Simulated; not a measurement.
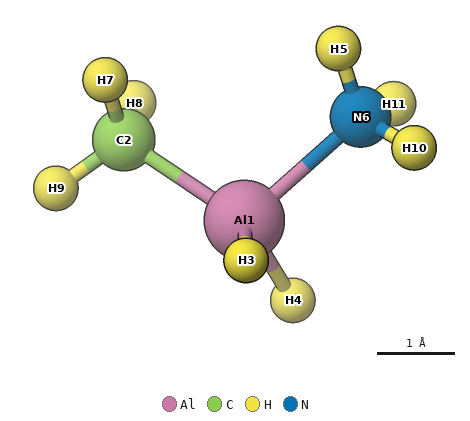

**Figure 1.** The structure as given in the input (ball-and-stick view, seen at a tilt; atoms are numbered from 1 in the order of the input). Sticks mark near contacts.

Geometry relaxation, with input and output: CH$_{8}$AlN (part 1 of 2)

CH$_{8}$AlN, computed with RKS PBE0-D4/def2-TZVP.

Figures and captions count atoms from 1; the log counts them from 0 in places.

### Input file
```yaml
crystal:
  periodic: [false, false, false]
  atoms:
    - {symbol: Al, position_ang: [-0.446000, -0.529365, 0.502494]}
    - {symbol: C, position_ang: [0.548046, -2.228891, 0.537892]}
    - {symbol: H, position_ang: [-1.435097, -0.311028, -0.773801]}
    - {symbol: H, position_ang: [-1.022706, 0.076836, 1.872517]}
    - {symbol: H, position_ang: [1.635881, 0.564126, -0.630937]}
    - {symbol: N, position_ang: [0.951090, 0.883798, 0.045906]}
    - {symbol: H, position_ang: [1.022085, -2.458721, -0.422567]}
    - {symbol: H, position_ang: [1.331507, -2.237371, 1.303490]}
    - {symbol: H, position_ang: [-0.118314, -3.067581, 0.765156]}
    - {symbol: H, position_ang: [0.440855, 1.673476, -0.368459]}
    - {symbol: H, position_ang: [1.451212, 1.207606, 0.866192]}
basis:
  gaussian: {orbitals: def2-TZVP}
hamiltonian: {xc: pbe0, dispersion: d4}
relax: {f_tol: 0.005, max_steps: 200}
```

Machine: 8 threads of Intel Xeon, 31 GiB of memory available, shared host.

Launch command:
```bash
dft run in.yaml --threads 8 --pin off --events-out ev --progress --plain --max-ram 19148MiB
```

### The program's output
```
Functional definition: PBE0
  name "PBE0"
  cite "Adamo & Barone, J. Chem. Phys. 110, 6158 (1999) doi:10.1063/1.478522"
  cite "Perdew, Burke & Ernzerhof, Phys. Rev. Lett. 77, 3865 (1996) doi:10.1103/PhysRevLett.77.3865"
  parent pbe
  parameter a = 0.25
  parameter kappa = 0.804
  parameter beta = 0.06672455060314922
  exchange = (1 - a)*pbe_x(kappa = kappa, mu = beta*pi^2/3) + a*exact_x
  correlation = pbe_c(beta = beta)
966 factors; their error is unknown
mean field evaluation 1: about -9240.1631 eV, gradient 6.9e1 eV
mean field evaluation 2: about -9235.1782 eV, gradient 7.9e1 eV
mean field evaluation 4: about -9249.9998 eV, gradient 1.9e0 eV
mean field evaluation 8: about -9250.0091 eV, gradient 1.5e-2 eV
mean field evaluation 16: about -9250.0145 eV, gradient 6.8e-5 eV
mean field -9250.01447737 eV, -339.9317621582 hartree, gradient 6.8e-5 eV, S^2 0.000000; 0 other end points of the search recorded, 0 dependent functions left out
the calculation of the forces begins
reference -9250.01451310 eV, -339.9317634712 hartree; 17, 17 occupied and 130, 130 virtual orbitals, 966 factors
relax step   1: F+E_penalty+E_count = -9250.14800352 eV  Δ(F+E_penalty+E_count) = +0.000e0 eV  max|allowed force component| = 5.348e-1 eV/Å  Δτ_max = 0.0000 Å  (25 SCF iters, accepted)
these checks for a lower state are left out or cut short: starts, cluster_reference, orbital_swaps, neighbouring_geometries, increment
966 factors; their error is unknown
mean field -9250.03286719 eV, -339.9324379717 hartree, gradient 8.3e-6 eV, S^2 0.000000; 0 other end points of the search recorded, 0 dependent functions left out
[... from here on the field's lines of each further geometry are left out, up to the last ...]
relax step   2: F+E_penalty+E_count = -9250.16695420 eV  Δ(F+E_penalty+E_count) = -1.895e-2 eV  max|allowed force component| = 2.298e-1 eV/Å  Δτ_max = 0.0575 Å  (28 SCF iters, accepted)
relax step   3: F+E_penalty+E_count = -9250.17295830 eV  Δ(F+E_penalty+E_count) = -6.004e-3 eV  max|allowed force component| = 5.097e-2 eV/Å  Δτ_max = 0.0527 Å  (28 SCF iters, accepted)
relax step   4: F+E_penalty+E_count = -9250.17539344 eV  Δ(F+E_penalty+E_count) = -2.435e-3 eV  max|allowed force component| = 4.108e-2 eV/Å  Δτ_max = 0.0742 Å  (26 SCF iters, accepted)
relax step   5: F+E_penalty+E_count = -9250.17534571 eV  Δ(F+E_penalty+E_count) = +4.774e-5 eV  max|allowed force component| = 2.036e-1 eV/Å  Δτ_max = 0.0834 Å  (26 SCF iters, rejected (line search))
relax step   6: F+E_penalty+E_count = -9250.17645630 eV  Δ(F+E_penalty+E_count) = -1.063e-3 eV  max|allowed force component| = 1.728e-2 eV/Å  Δτ_max = 0.0417 Å  (28 SCF iters, accepted)
relax step   7: F+E_penalty+E_count = -9250.17593007 eV  Δ(F+E_penalty+E_count) = +5.262e-4 eV  max|allowed force component| = 1.875e-1 eV/Å  Δτ_max = 0.0978 Å  (26 SCF iters, rejected (line search))
relax step   8: F+E_penalty+E_count = -9250.17667663 eV  Δ(F+E_penalty+E_count) = -2.203e-4 eV  max|allowed force component| = 4.695e-2 eV/Å  Δτ_max = 0.0489 Å  (28 SCF iters, accepted)
relax step   9: F+E_penalty+E_count = -9250.17705102 eV  Δ(F+E_penalty+E_count) = -3.744e-4 eV  max|allowed force component| = 8.142e-2 eV/Å  Δτ_max = 0.0481 Å  (28 SCF iters, accepted)
relax step  10: F+E_penalty+E_count = -9250.17750707 eV  Δ(F+E_penalty+E_count) = -4.560e-4 eV  max|allowed force component| = 3.522e-2 eV/Å  Δτ_max = 0.0100 Å  (30 SCF iters, accepted)
relax step  11: F+E_penalty+E_count = -9250.17765978 eV  Δ(F+E_penalty+E_count) = -1.527e-4 eV  max|allowed force component| = 4.105e-3 eV/Å  Δτ_max = 0.0136 Å  (29 SCF iters, accepted)
relax step  12: F+E_penalty+E_count = -9250.17770791 eV  Δ(F+E_penalty+E_count) = -4.813e-5 eV  max|allowed force component| = 4.924e-3 eV/Å  Δτ_max = 0.0175 Å  (28 SCF iters, accepted)
relax step  13: F+E_penalty+E_count = -9250.17772011 eV  Δ(F+E_penalty+E_count) = -1.219e-5 eV  max|allowed force component| = 5.342e-3 eV/Å  Δτ_max = 0.0103 Å  (29 SCF iters, accepted)
the calculation of the forces begins
reference -9250.04352934 eV, -339.9328297987 hartree; 17, 17 occupied and 130, 130 virtual orbitals, 966 factors
relax step  14: F+E_penalty+E_count = -9250.17772358 eV  Δ(F+E_penalty+E_count) = -3.478e-6 eV  max|allowed force component| = 2.174e-3 eV/Å  Δτ_max = 0.0026 Å  (21 SCF iters, accepted)
```

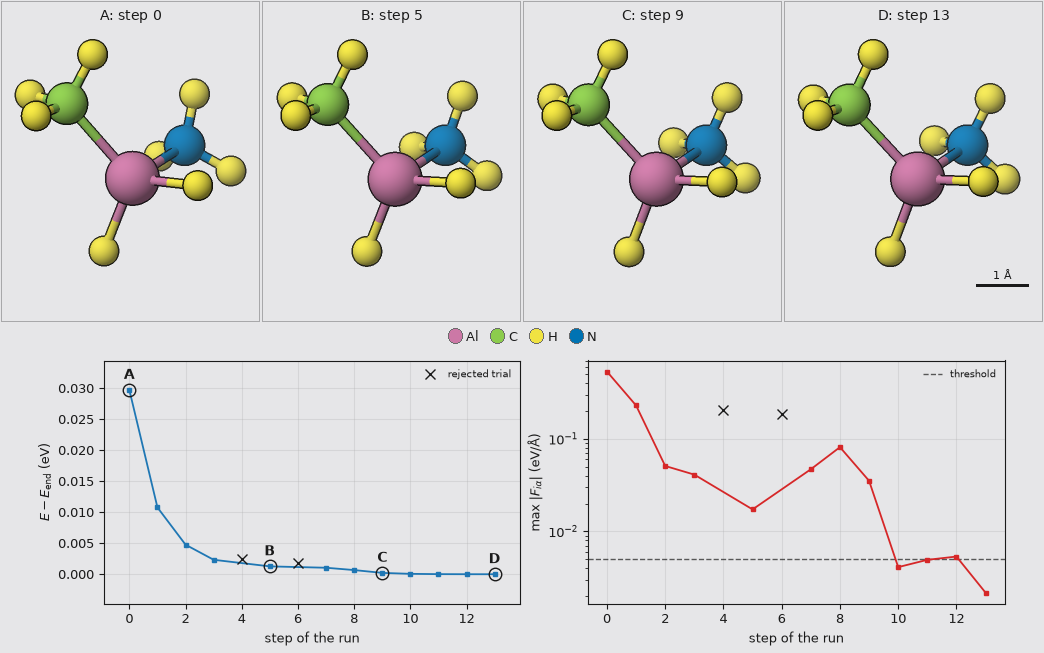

**Figure 2.** Frames of the relaxation (ball-and-stick view, seen at a tilt) above the curves, on which the letters mark them (the first geometry is step 0 here and step 1 in the log).

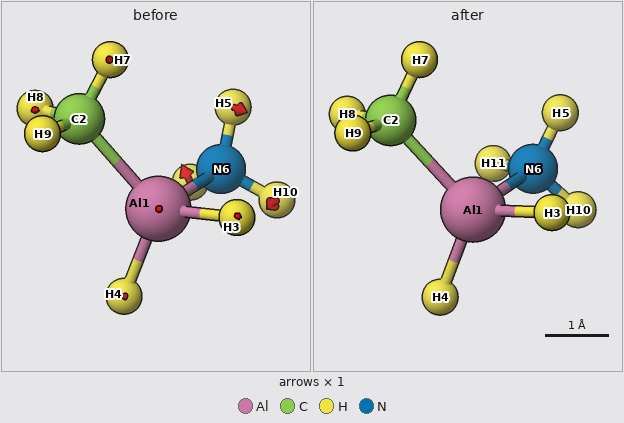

**Figure 3.** Before (left) and after (right) the relaxation, at one scale (ball-and-stick view, seen at a tilt). The red arrows give the displacements, at true length. The atom that moves furthest after the best rigid fit is H11 (0.35 Å). By element the largest moves are H 0.35 Å, Al 0.09 Å, C 0.05 Å, N 0.03 Å. Among the contacts that change: Al1–N6 2.039 → 2.066 Å, Al1–H3 1.629 → 1.608 Å, N6–H10 1.027 → 1.015 Å, Al1–C2 1.969 → 1.974 Å. Among the angles that change: Al1–N6–H10 106.4° → 110.0°, C2–Al1–N6 104.9° → 101.6°, H3–Al1–H4 113.6° → 116.6°. After 13 geometry steps the energy has fallen by 0.030 eV. The largest force component goes from 0.53 to 0.0022 eV/Å. The line search rejected the trial steps at points 4, 6 (counted from 0) and went back. (Atoms are counted from 1 in the order of the input.)

```
966 factors; their error is unknown
mean field -9250.04349363 eV, -339.9328284861 hartree, gradient 1.9e-5 eV, S^2 0.000000; 1 other end points of the search recorded, 0 dependent functions left out
the calculation of the forces begins
reference -9250.04352934 eV, -339.9328297987 hartree; 17, 17 occupied and 130, 130 virtual orbitals, 966 factors
Total energy: -9250.17775930 eV, -339.9377626587 hartree
Atom 0 at    -0.516540    -0.547512     0.445299 Å, force     0.000066    -0.000231     0.000120 eV/Å
Atom 1 at     0.560956    -2.196549     0.577770 Å, force     0.001775     0.001302     0.000209 eV/Å
Atom 2 at    -1.418184    -0.344540    -0.870352 Å, force     0.000199    -0.000247     0.000066 eV/Å
Atom 3 at    -1.079732     0.091175     1.809118 Å, force     0.000155     0.000003    -0.000187 eV/Å
Atom 4 at     1.421838     0.653935    -0.833083 Å, force    -0.000664     0.000793     0.002174 eV/Å
Atom 5 at     0.935146     0.863710     0.032371 Å, force    -0.000465     0.000767    -0.000418 eV/Å
Atom 6 at     1.087533    -2.434325    -0.353349 Å, force    -0.000450     0.000003     0.000466 eV/Å
Atom 7 at     1.307886    -2.150630     1.378298 Å, force    -0.000508    -0.000517    -0.000597 eV/Å
Atom 8 at    -0.075851    -3.059475     0.800271 Å, force    -0.000751    -0.000296    -0.000101 eV/Å
Atom 9 at     0.511205     1.780736    -0.063915 Å, force     0.001886    -0.001844     0.000280 eV/Å
Atom 10 at     1.624301     0.916359     0.775455 Å, force    -0.001242     0.000267    -0.002012 eV/Å
Dipole moment:     0.835200     0.677506    -0.215773 e Å
```

### Trajectory as extended XYZ (Å, eV, eV/Å), 14 frames, from step=1 to step=14
```
11
Properties=species:S:1:pos:R:3:forces:R:3 step=1 energy=-9250.14800
Al   -0.4460   -0.5294    0.5025   -0.5348  -0.2092  -0.2330
C     0.5480   -2.2289    0.5379    0.1289   0.0525   0.0686
H    -1.4351   -0.3110   -0.7738    0.1799   0.0168   0.1155
H    -1.0227    0.0768    1.8725    0.1055   0.0354   0.0626
H     1.6359    0.5641   -0.6309   -0.0271  -0.0105  -0.0449
N     0.9511    0.8838    0.0459   -0.1914   0.3886  -0.2354
H     1.0221   -2.4587   -0.4226   -0.0023  -0.0033  -0.0073
H     1.3315   -2.2374    1.3035    0.0257  -0.0481   0.0071
H    -0.1183   -3.0676    0.7652   -0.0156   0.0244  -0.0011
H     0.4409    1.6735   -0.3685    0.3502  -0.3331   0.2586
H     1.4512    1.2076    0.8662   -0.0190   0.0864   0.0095
11
Properties=species:S:1:pos:R:3:forces:R:3 step=2 energy=-9250.16695
Al   -0.4889   -0.5437    0.4826   -0.0647  -0.0096  -0.0101
C     0.5555   -2.2156    0.5468    0.0060  -0.0011   0.0077
H    -1.4189   -0.2915   -0.8141    0.0100  -0.0429   0.0800
H    -0.9855    0.0875    1.8776   -0.0437  -0.0243  -0.0217
H     1.5888    0.5510   -0.6603   -0.0330   0.0138   0.0026
N     0.9306    0.8683    0.0450    0.0370   0.2298  -0.1060
H     1.0414   -2.4432   -0.4085   -0.0053  -0.0119  -0.0075
H     1.3309   -2.2197    1.3215   -0.0273   0.0218  -0.0058
H    -0.1059   -3.0601    0.7666    0.0096  -0.0380  -0.0012
H     0.4502    1.6890   -0.3236    0.1495  -0.1360   0.0994
H     1.4601    1.1508    0.8643   -0.0382  -0.0017  -0.0374
11
Properties=species:S:1:pos:R:3:forces:R:3 step=3 energy=-9250.17296
Al   -0.4984   -0.5451    0.4755   -0.0081  -0.0082   0.0252
C     0.5538   -2.2132    0.5509    0.0119   0.0028  -0.0007
H    -1.4337   -0.3086   -0.8113   -0.0054  -0.0104   0.0027
H    -1.0127    0.0782    1.8669   -0.0101  -0.0019  -0.0157
H     1.5696    0.5666   -0.6952   -0.0361   0.0112   0.0279
N     0.9375    0.8730    0.0386    0.0442   0.0510  -0.0131
H     1.0521   -2.4402   -0.3984   -0.0010  -0.0040   0.0002
H     1.3208   -2.2021    1.3335   -0.0096   0.0076  -0.0053
H    -0.0970   -3.0670    0.7686    0.0030  -0.0027  -0.0002
H     0.4728    1.7166   -0.2847    0.0438  -0.0236   0.0269
H     1.4939    1.1147    0.8535   -0.0325  -0.0217  -0.0481
```

Time and hardware: the PBE0-D4/def2-TZVP relaxation behind this (11 atoms in its input) took 8 s of wall time on 8 threads of Intel Xeon 6975P-C. The machine was shared, and the program was a development build.
